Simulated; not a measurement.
## The interstitial Li_i (void) in ZrO2 (P2_1/c) at charge 0

Aim: the structure, spin and electronic states of Li_i (void) in ZrO2 (P2_1/c) with charge 0. The model is a cell of 96 host atoms with 1 Li put in.

Program: an electronic-structure code. Level of theory: plane-wave PAW DFT, r2SCAN; relaxation and single points of a defect supercell. Results are calculated unless marked as measured.

## (1) Starting point

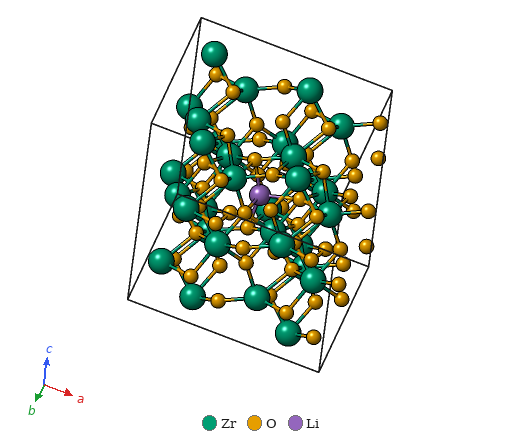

Start, viewed from a free direction; zirconium teal, oxygen orange, lithium purple. Bonds to atoms that aren't drawn are left out.

The cell holds 97 atoms: 32 Zr, 64 O and 1 Li. Its edges and angles: a = 10.304 Å, b = 10.454 Å, c = 10.658 Å, α = 90.0°, β = 99.4°, γ = 90.0°. It derives from ZrO2 (space group P2_1/c). Nearest the centre at fractional (0.042, 0.491, 0.255): Li97 at 0.00 Å, Zr28 at 2.04 Å, O59 at 2.04 Å, O30 at 2.04 Å, O29 at 2.04 Å, O60 at 2.07 Å, O8 at 2.25 Å, Zr49 at 2.57 Å.

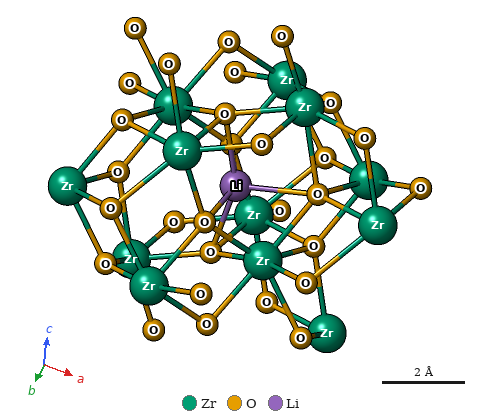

The atoms within 5 Å of the centre.

Screening for the image-charge correction: ε∞ = principal values (4.99, 5.46, 5.48), ε0 = principal values (17.55, 22.75, 24.92), computed on the host (DFPT, PBEsol, on the r2SCAN cell), and a cell off the functional's own equilibrium shifts the ionic part.

The cell's shortest repeat is 10.3 Å.

Spin is on, and the cell's moment is fixed at 1 μB.

## (2) Relaxation, r2SCAN

Each atom starts 0.05 Å or so off its site in a random direction. Forces are taken at one point at (¼, ¼, ¼). The electron count is odd, so at least one spin is unpaired; this run locks the moment at 1 μB.

Input file q0_M1.relax/input.yaml:

```yaml
crystal:
  lattice:
    - [10.30448712, 0.0, 0.00352834]
    - [0.0, 10.45403705, 0.0]
    - [-1.74354127, 0.0, 10.51483505]
  atoms:
    - { symbol: Zr, position: [0.36192815, 0.47894413, 0.39512011] }
    - { symbol: Zr, position: [0.36192815, 0.27105587, 0.14512011] }
    - { symbol: Zr, position: [0.13807185, 0.22894413, 0.35487989] }
[... 1 atom line left out ...]
    - { symbol: O, position: [0.0346024, 0.08315554, 0.42201239] }
    - { symbol: O, position: [0.0346024, 0.16684446, 0.17201239] }
[... 1 atom line left out ...]
    - { symbol: O, position: [0.22480158, 0.37868602, 0.23895345] }
    - { symbol: O, position: [0.27519842, 0.12131398, 0.26104655] }
    - { symbol: O, position: [0.22480158, 0.37131398, 0.48895345] }
    - { symbol: O, position: [0.4653976, 0.33315554, 0.32798761] }
    - { symbol: O, position: [0.4653976, 0.41684446, 0.07798761] }
[... 6 atom lines left out ...]
    - { symbol: O, position: [0.27519842, 0.12868602, 0.51104655] }
[... 2 atom lines left out ...]
    - { symbol: O, position: [0.22480158, 0.37131398, 0.98895345] }
[... 3 atom lines left out ...]
    - { symbol: Zr, position: [0.36192815, 0.77105587, 0.14512011] }
    - { symbol: Zr, position: [0.13807185, 0.72894413, 0.35487989] }
    - { symbol: Zr, position: [0.13807185, 0.52105587, 0.10487989] }
    - { symbol: O, position: [0.0346024, 0.58315554, 0.42201239] }
    - { symbol: O, position: [0.0346024, 0.66684446, 0.17201239] }
    - { symbol: O, position: [0.27519842, 0.62868602, 0.01104655] }
    - { symbol: O, position: [0.22480158, 0.87868602, 0.23895345] }
    - { symbol: O, position: [0.27519842, 0.62131398, 0.26104655] }
    - { symbol: O, position: [0.22480158, 0.87131398, 0.48895345] }
[... 5 atom lines left out ...]
    - { symbol: Zr, position: [0.13807185, 0.52105587, 0.60487989] }
    - { symbol: O, position: [0.0346024, 0.58315554, 0.92201239] }
    - { symbol: O, position: [0.0346024, 0.66684446, 0.67201239] }
    - { symbol: O, position: [0.27519842, 0.62868602, 0.51104655] }
[... 5 atom lines left out ...]
    - { symbol: Zr, position: [0.86192815, 0.47894413, 0.39512011] }
    - { symbol: Zr, position: [0.86192815, 0.27105587, 0.14512011] }
[... 5 atom lines left out ...]
    - { symbol: O, position: [0.72480158, 0.37868602, 0.23895345] }
    - { symbol: O, position: [0.77519842, 0.12131398, 0.26104655] }
    - { symbol: O, position: [0.72480158, 0.37131398, 0.48895345] }
    - { symbol: O, position: [0.9653976, 0.33315554, 0.32798761] }
    - { symbol: O, position: [0.9653976, 0.41684446, 0.07798761] }
    - { symbol: Zr, position: [0.86192815, 0.47894413, 0.89512011] }
[... 8 atom lines left out ...]
    - { symbol: O, position: [0.72480158, 0.37131398, 0.98895345] }
    - { symbol: O, position: [0.9653976, 0.33315554, 0.82798761] }
    - { symbol: O, position: [0.9653976, 0.41684446, 0.57798761] }
[... 1 atom line left out ...]
    - { symbol: Zr, position: [0.86192815, 0.77105587, 0.14512011] }
    - { symbol: Zr, position: [0.63807185, 0.72894413, 0.35487989] }
    - { symbol: Zr, position: [0.63807185, 0.52105587, 0.10487989] }
[... 2 atom lines left out ...]
    - { symbol: O, position: [0.77519842, 0.62868602, 0.01104655] }
[... 1 atom line left out ...]
    - { symbol: O, position: [0.77519842, 0.62131398, 0.26104655] }
[... 1 atom line left out ...]
    - { symbol: O, position: [0.9653976, 0.83315554, 0.32798761] }
    - { symbol: O, position: [0.9653976, 0.91684446, 0.07798761] }
[... 6 atom lines left out ...]
    - { symbol: O, position: [0.77519842, 0.62868602, 0.51104655] }
[... 5 atom lines left out ...]
    - { symbol: Li, position: [0.042245, 0.490765, 0.254874] }
  host:
    repeats: [2, 2, 2]
    atoms:
      - { symbol: Zr, position: [0.7238563, 0.95788826, 0.79024022] }
      - { symbol: Zr, position: [0.7238563, 0.54211174, 0.29024022] }
      # ... 10 more atoms of the perfect host
basis:
  ecutwfc: 500
  xc_grid: 2
hamiltonian:
  xc: r2scan
  pseudopotentials: { kind: paw, paw: { folder: soft_1 } }
kpoints:
  mp_grid: { grid: [1, 1, 1], shift: [0.25, 0.25, 0.25] }
magnetization:
  spin_polarized: true
  initial_magnetization: 1
  spin_locking: { lock_magnetization: hard }
scf:
  occupations: { method: fixed }
  max_iter: 80
output:
  forces: true
  charged_corrections:
    epsilon: [[5.41, 0.0, 0.17], [0.0, 5.46, 0.0], [0.17, 0.0, 5.06]]
    static_epsilon: [[24.57, 0.0, 1.56], [0.0, 22.75, 0.0], [1.56, 0.0, 17.9]]
    defect_position: [0.042245, 0.490765, 0.254874]
relax:
  f_tol: 0.02
  max_steps: 80
  random_displacement: { amplitude: 0.05, seed: 7105 }
checkpoint:
  write: "../q0_M1.relax.run"
  compress: false
  write_wavefunctions: true
  write_every: 100000
```

Command:

```bash
$ dft run input.yaml --threads 4 --pin off --max-ram 15073MiB --backend cpu --events-out ev --progress --plain --runs-dir out
```

Numbers of over 12 decimals in the logs are rounded to 6 here.

Log:

```text
[... repeated set-up lines and file paths are left out, and long positions are rounded to six places ...]
Warning: This run holds its total moment fixed (magnetization.spin_locking.lock_magnetization: hard) and mixes its density by anderson or broyden (scf.mixing.algorithm, typed or taken by auto). [...]
Engine: dft, x86_64-unknown-linux-gnu
Pseudopotentials: kind: paw
Pseudopotential: Zr, paw, valence charge 12, recommended cutoff 500 eV (meta_gga), soft_1/Zr.paw
Pseudopotential: O, paw, valence charge 6, recommended cutoff 500 eV (meta_gga), soft_1/O.paw
Pseudopotential: Li, paw, valence charge 3, recommended cutoff 500 eV (meta_gga), soft_1/Li.paw
Functional definition: r2SCAN
  parameter k0 = 0.174
  parameter k1 = 0.065
  parameter a1 = 4.9479
  exchange = r2scan_x(k0 = k0, k1 = k1, a1 = a1)
  correlation = r2scan_c
Crystal: 97 atoms, lattice volume = 1132.759 Å³
Basis set: ecut = 500 eV, 28759 PW (Γ), exchange–correlation on 160×160×160 points (8 copies of the dense FFT grid, shifted against one another)
Bands: 483, of which v1, the nominal top of the filled ones, is band 386 counted from 1 (385 counted from 0)
Symmetry: 1 space group operations
k-points: 1
Non-local potential: Zr, projectors of the file, l = 0: 3, l = 1: 2, l = 2: 2, l = 3: 1
Non-local potential: O, projectors of the file, l = 0: 2, l = 1: 2, l = 2: 1
Non-local potential: Li, projectors of the file, l = 0: 3, l = 1: 2, l = 2: 1
PAW form: soft (Blöchl's): semilocal exchange-correlation on the pseudo side does not see the compensation charge
PAW frozen core: Zr, regenerated for the run's functional (the file was generated under x = pbe(κ = 0.804, μ = 0.219515), c = pbe(β = 0.066725))
PAW frozen core: O, regenerated for the run's functional (the file was generated under x = pbe(κ = 0.804, μ = 0.219515), c = pbe(β = 0.066725))
PAW one-centre angular grid: Zr, 590 points (default); XC on 160 Gauss nodes
PAW one-centre angular grid: O, 302 points (default); XC on 160 Gauss nodes
PAW one-centre angular grid: Li, 302 points (default); XC on 295 of its mesh's 2161 points in the sphere
Initial density: superposition of atomic densities (chi_scale 0.1, normalization cell, long waves kept (reshape's long-wave potential 0.15 eV rms))
Starting moments: Σ|m| = 1 μB on 97 of 97 sites
Initial wavefunctions: pseudopotential atomic-orbital guess
Functional: x = r2scan, c = r2scan; τ floored in thin density (d = 2e-4 eV/Å³)
SCF iter   1: F=—  HF=-171021.836151 eV  |F-HF|=—  |Δ(HF+E_count)|=         —  Δρ=3.14e-2 (↑3.14e-2 ↓3.12e-2)  dr2=4.83e1  dr2_τ=2.14e0  dr2_m=1.35e-1  M=1.000 μB ∫|m|=1.063 μB  β_m=1.20  ethr=3.10e-3  ⟨swp⟩=5.0  Hψ=2650  notcnv=0  defer=188
preconditioner: auto → Resta (q_TF=auto, 2.559 Å⁻¹)  ε∞=5.1  [insulator: Δε(μ)=0.448 eV  Ē_g=12.380 eV  n_scr=316 (ndim 8)  ℏωp=25.0 eV  f_vac=0.000  ε∞_Penn≈5.1]
spin=Collinear: Resta preconditioning applied to the charge; magnetization (m = ρ↑ − ρ↓) channel mixes plain (no charge-response kernel on spin).
SCF iter   2: F=—  HF=-171022.168140 eV  |F-HF|=—  |Δ(HF+E_count)|=   3.32e-1  Δρ=2.19e-2 (↑2.19e-2 ↓2.19e-2)  dr2=2.23e1  dr2_τ=2.70e-1  dr2_m=2.79e-3  M=1.000 μB ∫|m|=1.109 μB  β_m=1.20  ethr=3.10e-3  ⟨swp⟩=2.5  Hψ=1737  notcnv=0  defer=187  κ⁻¹=1.0e0(r=1)
SCF iter   3: F=—  HF=-171024.895043 eV  |F-HF|=—  |Δ(HF+E_count)|=    2.73e0  Δρ=1.32e-2 (↑1.32e-2 ↓1.29e-2)  dr2=6.08e0  dr2_τ=9.72e-2  dr2_m=5.57e-2  M=1.000 μB ∫|m|=1.099 μB  β_m=1.20  ethr=2.90e-3  ⟨swp⟩=4.0  Hψ=1505  notcnv=0  defer=188  κ⁻¹=1.6e-1(r=2)
SCF iter   4: F=—  HF=-171025.663546 eV  |F-HF|=—  |Δ(HF+E_count)|=   7.69e-1  Δρ=8.03e-3 (↑8.03e-3 ↓7.46e-3)  dr2=2.89e0  dr2_τ=2.87e-2  dr2_m=1.01e-2  M=1.000 μB ∫|m|=1.106 μB  β_m=1.20  ethr=7.89e-4  ⟨swp⟩=2.0  Hψ=1751  notcnv=0  defer=190  κ⁻¹=2.6e-2(r=3)
SCF iter   5: F=—  HF=-171025.480070 eV  |F-HF|=—  |Δ(HF+E_count)|=   1.83e-1  Δρ=3.91e-3 (↑3.23e-3 ↓3.91e-3)  dr2=6.70e-1  dr2_τ=1.02e-2  dr2_m=1.46e-2  M=1.000 μB ∫|m|=1.118 μB  β_m=1.20  ethr=3.74e-4  ⟨swp⟩=4.0  Hψ=1519  notcnv=0  defer=189  κ⁻¹=1.7e-2(r=4)
SCF iter   6: F=—  HF=-171025.609393 eV  |F-HF|=—  |Δ(HF+E_count)|=   1.29e-1  Δρ=3.42e-3 (↑3.42e-3 ↓1.59e-3)  dr2=5.00e-1  dr2_τ=6.63e-3  dr2_m=2.59e-2  M=1.000 μB ∫|m|=1.113 μB  β_m=1.20  ethr=8.68e-5  ⟨swp⟩=4.0  Hψ=1689  notcnv=0  defer=191  κ⁻¹=2.2e-3(r=5)
SCF iter   7: F=—  HF=-171025.605406 eV  |F-HF|=—  |Δ(HF+E_count)|=   3.99e-3  Δρ=2.67e-3 (↑2.67e-3 ↓1.44e-3)  dr2=3.40e-1  dr2_τ=3.85e-3  dr2_m=1.31e-2  M=1.000 μB ∫|m|=1.108 μB  β_m=1.20  ethr=6.48e-5  ⟨swp⟩=3.0  Hψ=1169  notcnv=0  defer=191  κ⁻¹=2.5e-4(r=6)
SCF iter   8: F=—  HF=-171025.592971 eV  |F-HF|=—  |Δ(HF+E_count)|=   1.24e-2  Δρ=8.55e-4 (↑8.55e-4 ↓8.46e-4)  dr2=2.50e-2  dr2_τ=6.18e-4  dr2_m=1.25e-3  M=1.000 μB ∫|m|=1.113 μB  β_m=1.20  ethr=4.41e-5  ⟨swp⟩=5.0  Hψ=1527  notcnv=0  defer=191  κ⁻¹=1.2e-4(r=7)
SCF iter   9: F=—  HF=-171025.600464 eV  |F-HF|=—  |Δ(HF+E_count)|=   7.49e-3  Δρ=7.59e-4 (↑7.59e-4 ↓5.89e-4)  dr2=2.29e-2  dr2_τ=3.60e-4  dr2_m=6.62e-4  M=1.000 μB ∫|m|=1.111 μB  β_m=1.20  ethr=3.24e-6  ⟨swp⟩=2.5  Hψ=1650  notcnv=0  defer=191  κ⁻¹=8.3e-5(r=8)
[...]
relax step   3: F+E_penalty+E_count = -171028.24657379 eV  Δ(F+E_penalty+E_count) = -8.749e-1 eV  max|allowed force component| = 8.626e-1 eV/Å  Δτ_max = 0.1369 Å  (9 SCF iters, dr2 threshold 9.05e-5 eV, accepted)
relax step   4: F+E_penalty+E_count = -171028.39951744 eV  Δ(F+E_penalty+E_count) = -1.529e-1 eV  max|allowed force component| = 2.599e-1 eV/Å  Δτ_max = 0.2000 Å  (9 SCF iters, dr2 threshold 7.24e-5 eV, accepted)
relax step   5: F+E_penalty+E_count = -171028.43833447 eV  Δ(F+E_penalty+E_count) = -3.882e-2 eV  max|allowed force component| = 2.098e-1 eV/Å  Δτ_max = 0.0816 Å  (9 SCF iters, dr2 threshold 6.13e-6 eV, accepted)
relax step   6: F+E_penalty+E_count = -171028.46272789 eV  Δ(F+E_penalty+E_count) = -2.439e-2 eV  max|allowed force component| = 3.674e-2 eV/Å  Δτ_max = 0.0278 Å  (9 SCF iters, dr2 threshold 4.00e-6 eV, accepted)
[...]
relax step   7: F+E_penalty+E_count = -171028.46342866 eV  Δ(F+E_penalty+E_count) = -7.008e-4 eV  max|allowed force component| = 1.950e-2 eV/Å  Δτ_max = 0.0050 Å  (9 SCF iters, accepted)
NSCF: frozen V_eff on 1 k-points
the band table was solved once a step of the walk had ended and its energy, with any forces and stress, was formed, with the checks that follow a solve (4031 applications of the Hamiltonian). They found nothing against the state; [...]
iter 1 solved again at ethr=6.22e-12 eV; its pass at ethr=3.10e-3 eV (dr2=4.80e-8 eV) is discarded
SCF iter   1: F=—  HF=-171028.463429 eV  |F-HF|=—  |Δ(HF+E_count)|=         —  Δρ=1.12e-6 (↑1.12e-6 ↓1.05e-6)  dr2=4.80e-8  dr2_τ=7.57e-10  dr2_m=7.17e-10  M=1.000 μB ∫|m|=1.115 μB  β_m=1.20  ethr=6.22e-12  ⟨swp⟩=1.0  Hψ=2682  notcnv=0
SCF iter   2: F=-171028.463429 eV  HF=-171028.463429 eV  |F-HF|=1.05e-9  |Δ(HF+E_count)|=   6.17e-9  Δρ=8.03e-7 (↑8.03e-7 ↓7.97e-7)  dr2=2.85e-8  dr2_τ=3.44e-10  dr2_m=2.33e-11  M=1.000 μB ∫|m|=1.115 μB  ethr=6.22e-12  ⟨swp⟩=2.0  Hψ=1745  notcnv=0
SCF 8 converged in 2 iterations: F = -171028.463429 eV  dr2 = 2.85e-8
NSCF: frozen V_eff on 1 k-points
the band table was solved once a step of the walk had ended and its energy, with any forces and stress, was formed, with the checks that follow a solve (2693 applications of the Hamiltonian). They found nothing against the state; [...]
SCF converged after 2 iterations
Stability not checked: this state was not tested for a lower state beside it, because the mixer in use, unlike msr1, does not test its closes by its own steps (another_mixer; see scf.mixing.algorithm and scf.lower_state_search)
Magnetization: 1.0000 μB (386.0000 up, 385.0000 down)
Absolute magnetization: 1.1228 μB (∫|ρ↑−ρ↓|, with the PAW one-centre terms)
Spin contamination: 0.0005 ħ² per cell (⟨S²⟩ above its minimum at these occupations)
Per-site moments (μB) at R_I (Å): [(0.016610, 0.845224), (0.019078, 0.848785), (0.023166, 0.840336), [... 94 left out ...]
Free energy (F): -171028.463429 eV
Harris-Foulkes:  -171028.463429 eV  (|F-HF|=1.05e-9)
Internal energy: -171028.463429 eV  (E = F + TS)
E sigma→0 (E₀):  -171028.463429 eV
Fermi energy:    14.284756 (↑ 14.284756, ↓ 9.960858) eV
--- Per-component energies (eV) ---
  E_band       = -3657.283990
  E_kinetic    = 21065.256756
  E_local      = -39777.571485  (includes V_loc(G=0)·N_el)
  E_nonlocal   = 5580.578381
  E_hartree    = 13867.461624
  E_xc         = -9398.135391
  E_vxc        = -13130.281352  (∫ρ·V_xc dr)
  E_paw        = -105945.509825  (= ΣΔE_a)
  E_vpaw       = -5932.002701  (= ΣTr[D̂ρ^β])
  E_aug_tail   = 0.017071  (compensation charges beyond the density's cutoff)
  E_vtau       = 801.795812  (kinetic-family band-sum trace: ∫τ·v_τ [+ j·A + Jᵃ·Aᵃ] dr)
  E_ewald      = -56413.244588
  E_core_change = -7.315970  (= ΣΔE_core)
  E_smearing   = -0.000000  (= −TS)
  E_closure    = -0.000000  (closes the sum)
  Σ components = -171028.463429   (vs F -171028.463429, Δ=0.00e0)
--- Forces (eV/Å), atoms counted from 1 ---
  atom   1  Zr     0.00569597    -0.00309965     0.00705479
  atom   2  Zr    -0.00254864     0.00713260     0.01105508
  [... 5 atoms left out ...]
  atom   8  O      0.00232966    -0.00809917    -0.00599319
  [... 18 atoms left out ...]
  atom  27  Zr    -0.00326475    -0.00517467     0.00311532
  atom  28  Zr    -0.00746436    -0.00289348     0.01420279
  atom  29  O      0.00977088     0.00082220    -0.01530185
  atom  30  O     -0.00692909     0.00741461    -0.00291759
  [... 2 atoms left out ...]
  atom  33  O      0.00122016     0.00018086    -0.00113413
  [... 15 atoms left out ...]
  atom  49  Zr     0.01952431     0.00097708    -0.01562303
  [... 9 atoms left out ...]
  atom  59  O      0.00496716    -0.00069634    -0.00845611
  atom  60  O     -0.00487309    -0.00340321    -0.00147540
  [... 36 atoms left out ...]
  atom  97  Li    -0.00838463     0.00038175     0.00898741
  max |Σ_I F_I| component: 1.35e-3 eV/Å
--- Band table (eV) ---
  k-point 0 ↑: bands = ["-38.9346", "-38.9254", "-38.9216", "-38.9142", [... 475 left out ...] "17.5596", "17.6264", "17.6507", "17.6806"]
  k-point 0 ↓: bands = ["-38.9203", "-38.9084", "-38.8977", "-38.8952", [... 475 left out ...] "17.5763", "17.6419", "17.6670", "17.6957"]
--- Relaxed structure (7 steps of the walk, 7 accepted, 0 SCFs on fresh bases) ---
  F+E_penalty+E_count = -171028.46342866 eV   max|allowed force component| = 1.950e-2 eV/Å
  atoms:
    - { symbol: Zr, position: [0.361419, 0.480291, 0.394002] }
    - { symbol: Zr, position: [0.361695, 0.272058, 0.145173] }
    [... 5 atoms left out ...]
    - { symbol: O, position: [0.215834, 0.385112, 0.238629] }
    [... 18 atoms left out ...]
    - { symbol: Zr, position: [0.139984, 0.730824, 0.353905] }
    - { symbol: Zr, position: [0.149210, 0.526500, 0.090577] }
    - { symbol: O, position: [0.033993, 0.575240, 0.415261] }
    - { symbol: O, position: [0.035779, 0.658984, 0.174988] }
    [... 2 atoms left out ...]
    - { symbol: O, position: [0.278467, 0.623218, 0.256500] }
    [... 15 atoms left out ...]
    - { symbol: Zr, position: [0.849529, 0.478328, 0.402059] }
    [... 9 atoms left out ...]
    - { symbol: O, position: [0.963750, 0.333939, 0.329920] }
    - { symbol: O, position: [0.969744, 0.421299, 0.084772] }
    [... 36 atoms left out ...]
    - { symbol: Li, position: [0.043063, 0.472330, 0.272704] }
```

The job ended after 17 min (4 threads of Intel Xeon Platinum 8259CL at 2.50GHz (Skylake/Cascade Lake), shared host; peak memory 7.8 GiB).

Relaxation path:

```tsv
step	energy less that of the first step (eV)	largest force component (eV/Å)
1	0.0000	3.8576
2	-1.7694	1.2033
3	-2.6443	0.8626
4	-2.7972	0.2599
5	-2.8361	0.2098
6	-2.8605	0.0367
7	-2.8612	0.0195
```

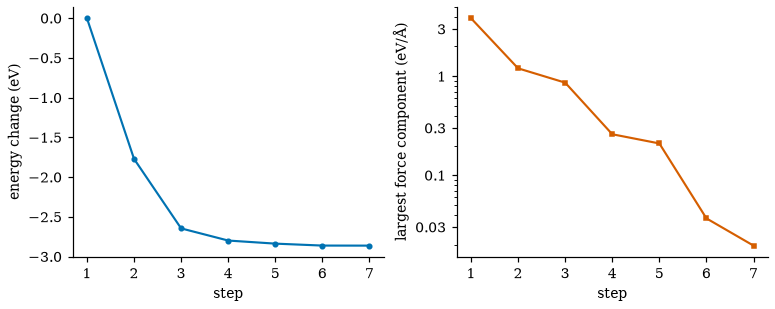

Energy and largest force along the relaxation.

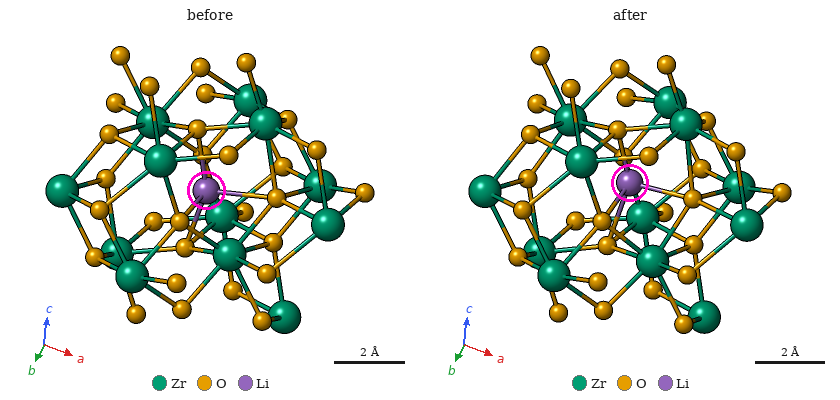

Before and after: the atoms that start within 5 Å of the centre. Li97, which moves most, is ringed if it is among them.

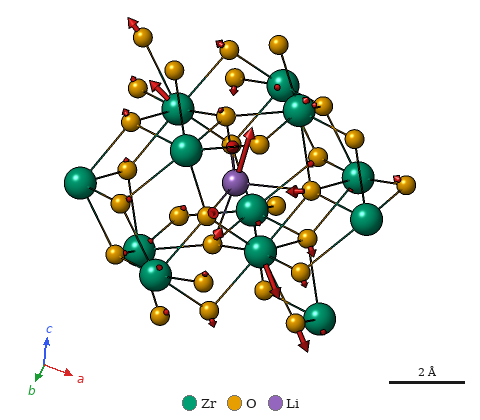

Displacements in the relaxation from the typed sites near the centre, exaggerated; the longest in the cell stands for 0.27 Å.

The atoms that moved most (Å, from the sites as typed, ahead of the random displacement):

```tsv
atom	dx	dy	dz	length
Li97	-0.023	-0.193	0.187	0.270
Zr28	0.140	0.056	-0.151	0.213
Zr49	-0.140	-0.007	0.072	0.157
O31	0.091	0.043	-0.088	0.134
O8	-0.092	0.066	-0.004	0.113
O29	0.006	-0.084	-0.072	0.110
O58	-0.082	-0.018	0.051	0.098
O60	0.033	0.046	0.070	0.090
```

The largest force component ends at 0.0195 eV/Å, within the tolerance of 0.02 eV/Å. The energy fell by 2.86 eV, counted from the randomly displaced start.

Neighbours of Li97 at the end:

```tsv
atom	distance (Å)
O59	1.815
O29	1.876
O8	2.084
O60	2.091
O30	2.207
Zr28	2.445
Zr49	2.604
Zr3	2.857
O10	2.901
```

(Part 1 of 2 ends here.)

[Logs are printed without paths, hosts, clocks, repeated set-up lines and the standing remarks that a program may print on its own settings, such as how far it seeks lower states.]

[Hosts, paths, dates, database ids (printed as entryN), source tags and the programs' standing remarks are cut or masked in the printed files.]

[A defect's name tells the site on which it was built; relaxed atoms can leave that site.]

[For some hosts the program warned that the k-mesh of the response run may be too coarse for force constants and the static dielectric constant; such warnings are not shown here.]
